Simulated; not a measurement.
## Single-point calculation, with input and output: LiF (charge +0.5)

- system: LiF (4 atoms in the cell, total charge +0.5)
- method: DFT PBEsol, scalar-relativistic, plane waves, PAW, no spin polarisation

The structure derives from a Materials Project entry. Figures and captions count atoms from 1; the log counts them from 0 in places.

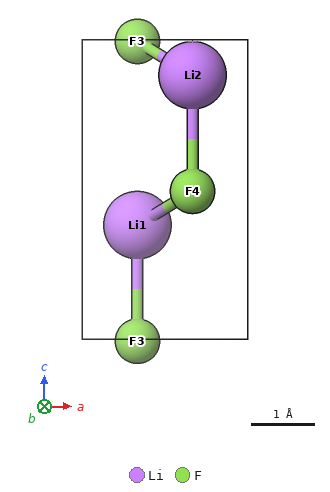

The structure (ball-and-stick view of the cell of the calculation, along the b axis; atoms are numbered from 1 in the order of the input). Near neighbours in the crystal (not all of them lie inside the picture): Li has 4 F at 1.85 to 1.86 Å; F has 4 Li at 1.85 to 1.86 Å.

Results in brief

```csv
quantity,value
outcome,converged
space group (tolerance 0.01 Å),P6₃mc (186)
electrons treated,19.500
free energy,−2012.3851 eV
Fermi energy,−1.664 eV
gap on the k-point mesh,none (metallic)
pressure,15.60 GPa
largest force (length of the vector),0.052 eV/Å
hardware,"1 thread of Arm Neoverse N1, 98 GiB of memory available, shared host"
wall time,42 s
peak memory,0.32 GiB
```

The input
```yaml
crystal:
  lattice:
    - [3.0609398175, 0.0, 0.0]
    - [-1.5304699087, 2.6508516414, 0.0]
    - [0.0, 0.0, 4.80732457]
  atoms:
    - { symbol: Li, position: [0.33333333, 0.66666667, 0.38115426] }
    - { symbol: Li, position: [0.66666667, 0.33333333, 0.88115426] }
    - { symbol: F, position: [0.33333333, 0.66666667, 0.99384374] }
    - { symbol: F, position: [0.66666667, 0.33333333, 0.49384374] }
total_charge: 0.5
basis:
  ecutwfc: 420
  fft_grid_basis: typed
kpoints:
  mp_grid: { grid: [12, 12, 6] }
hamiltonian:
  xc: pbesol
  pseudopotentials: { kind: paw }
scf:
  occupations: { method: gaussian, width: 0.05 }
output:
  forces: true
  stress: true
  eigenvalues: true
  bader: true
  write_density: true
  volumetric_format: npy
```

Launch command:
```bash
dft run input.yaml --threads 1 --pin off --max-ram 2560MiB --backend cpu --events-out ev --progress --plain --runs-dir out
```

What the program printed
```
Engine: dft, aarch64-unknown-linux-gnu
Pseudopotentials: kind: paw
Pseudopotential: Li, paw, valence charge 3, recommended cutoff 420 eV (normal), Li.paw
Pseudopotential: F, paw, valence charge 7, recommended cutoff 420 eV (normal), F.paw
Functional definition: PBEsol
  exchange = pbesol_x
  correlation = pbesol_c
Crystal: 4 atoms, lattice volume = 39.007 Å³
Basis set: ecut = 420 eV, 761 PW (Γ), exchange–correlation on 48×48×72 points (8 copies of the dense FFT grid, shifted against one another)
Bands: 14, of which v1, the nominal top of the filled ones, is band 10 counted from 1 (9 counted from 0)
Symmetry: 12 space group operations
Space group: P63mc (ITA 186), of the structure as read, at distance tolerance 3.4e-5 Å
k-points: 76 of 864 (time reversal used)
Non-local potential: Li, projectors of the file, l = 0: 3, l = 1: 2, l = 2: 1
Non-local potential: F, projectors of the file, l = 0: 2, l = 1: 2, l = 2: 1
PAW form: soft (Blöchl's): semilocal exchange-correlation on the pseudo side does not see the compensation charge
PAW frozen core: F, regenerated for the run's functional, and the local potential with it (the file was generated under x = pbe(κ = 0.804, μ = 0.2195149727645171), c = pbe(β = 0.06672455060314922))
PAW one-centre angular grid: Li, 110 points (default); XC on 64 Gauss nodes
PAW one-centre angular grid: F, 110 points (default); XC on 64 Gauss nodes
Initial density: superposition of atomic densities (neutral atoms scaled as one to the charged cell's electrons: chi_scale 0, normalization atom), corrected by the library's trained network
Initial wavefunctions: pseudopotential atomic-orbital guess
Functional: x = pbesol(κ = 0.804, μ = 0.12345679012345678), c = pbesol(β = 0.046)
SCF iter   1: F=—  HF=-2012.485132 eV  |F-HF|=—  |Δ(HF+E_count)|=         —  Δρ=4.66e-2  dr2=4.09e-1  ethr=1.77e-3  ⟨swp⟩=5.4  Hψ=5163  notcnv=0
preconditioner: auto → LDOS  [metal: Δε(μ)=0.002 eV  Ē_g=19.334 eV  σ=0.050 eV  W_gap=0.02  n_scr=8 (ndim 8)  ℏωp=23.4 eV  f_vac=0.077  D(μ)=5.82/eV (n_scr^D=96)  β→1.0]
SCF iter   2: F=—  HF=-2012.367903 eV  |F-HF|=—  |Δ(HF+E_count)|=   1.17e-1  Δρ=2.64e-2  dr2=9.10e-2  ethr=1.77e-3  ⟨swp⟩=2.8  Hψ=2540  notcnv=0
SCF iter   3: F=—  HF=-2012.388752 eV  |F-HF|=—  |Δ(HF+E_count)|=   2.08e-2  Δρ=2.37e-2  dr2=5.92e-2  ethr=4.66e-4  ⟨swp⟩=2.0  Hψ=1368  notcnv=0
SCF iter   4: F=—  HF=-2012.381195 eV  |F-HF|=—  |Δ(HF+E_count)|=   7.56e-3  Δρ=7.30e-3  dr2=9.72e-3  ethr=3.04e-4  ⟨swp⟩=2.0  Hψ=1380  notcnv=0
SCF iter   5: F=—  HF=-2012.384885 eV  |F-HF|=—  |Δ(HF+E_count)|=   3.69e-3  Δρ=6.31e-4  dr2=6.89e-5  ethr=4.98e-5  ⟨swp⟩=2.3  Hψ=1998  notcnv=0
SCF iter   6: F=—  HF=-2012.385109 eV  |F-HF|=—  |Δ(HF+E_count)|=   2.24e-4  Δρ=1.13e-4  dr2=2.33e-6  ethr=3.54e-7  ⟨swp⟩=2.8  Hψ=1811  notcnv=0
SCF iter   7: F=-2012.385112 eV  HF=-2012.385112 eV  |F-HF|=9.82e-9  |Δ(HF+E_count)|=   2.67e-6  Δρ=2.54e-5  dr2=9.81e-8  ethr=5.13e-10  ⟨swp⟩=3.0  Hψ=3778  notcnv=0
SCF 1 converged in 7 iterations: F = -2012.385112 eV  dr2 = 9.81e-8
  greatest PAW one-centre occupation: 1.000 electrons in one spin orbital (limit 2), on the Li atom at site 1 (counted from 0), in its partial waves of l = 0
SCF converged after 7 iterations
Free energy (F): -2012.385112 eV
Harris-Foulkes:  -2012.385112 eV  (|F-HF|=9.82e-9)
Internal energy: -2012.378092 eV  (E = F + TS)
E sigma→0 (E₀):  -2012.381602 eV
Entropy (-TS):   -0.007020 eV (-1.755 meV/atom)
Fermi energy:    -1.664370 eV
--- Per-component energies (eV) ---
  E_band       = -269.973363
  E_kinetic    = 452.342153
  E_local      = -1450.600395  (includes V_loc(G=0)·N_el)
  E_nonlocal   = 81.758085
  E_hartree    = 513.285997
  E_xc         = -175.142883
  E_vxc        = -225.903975  (∫ρ·V_xc dr)
  E_paw        = -425.836023  (= ΣΔE_a)
  E_vpaw       = -154.140173  (= ΣTr[D̂ρ^β])
  E_aug_tail   = 0.003835  (compensation charges beyond the density's cutoff)
  E_ewald      = -1008.273745
  E_core_change = 0.084885  (= ΣΔE_core)
  E_smearing   = -0.007020  (= −TS)
  E_closure    = 0.000000  (closes the sum)
  E_deformation_potential = 6.517678  (in the stress; not in F)
  Σ components = -2012.385112   (vs F -2012.385112, Δ=0.00e0)
--- Forces (eV/Å), atoms counted from 1 ---
  atom   1  Li     0.00000000    -0.00000000     0.05117822
  atom   2  Li    -0.00000000     0.00000000     0.05117822
  atom   3  F      0.00000000     0.00000000    -0.05161216
  atom   4  F     -0.00000000    -0.00000000    -0.05161216
  max |Σ_I F_I| component: 8.68e-4 eV/Å
--- Stress (GPa, compression-positive) ---
       16.128111      -0.000000       0.000000
        0.000000      16.128111       0.000000
       -0.000000       0.000000      14.558185
  P = ⅓ Tr σ = 15.6048 GPa (156.048 kbar)
--- Band table (eV; the first three rows and the last of 76) ---
  k-point 0: bands = ["-40.2838", "-40.2348", "-20.7578", "-20.5457", "-3.4664", "-1.8535", "-1.8535", "-1.5540", "-1.5540", "-1.4672", "7.2877", "11.3754", "14.8032", "18.1590"]
  k-point 1: bands = ["-40.2805", "-40.2381", "-20.7448", "-20.5612", "-3.3416", "-1.8334", "-1.8334", "-1.6137", "-1.5743", "-1.5743", "7.4859", "10.8894", "15.2593", "18.1620"]
  k-point 2: bands = ["-40.2715", "-40.2470", "-20.7085", "-20.6026", "-2.9964", "-2.0015", "-1.7789", "-1.7789", "-1.6292", "-1.6292", "8.0478", "9.9045", "16.1724", "18.1869"]
  k-point 75: bands = ["-40.2284", "-40.2284", "-20.5702", "-20.5702", "-2.8589", "-2.8589", "-2.6598", "-2.6598", "-1.7952", "-1.7952", "11.9372", "11.9372", "12.9191", "12.9191"]
--- Bader charges: 4 sites ---
  site symbol  charge [e]  shift [e]
     0     Li      0.9045     0.0010
     1     Li      0.9045     0.0010
     2      F     -0.6545     0.0010
     3      F     -0.6545     0.0010
  estimated error of the sums over rays = 9.5e-5 e
```
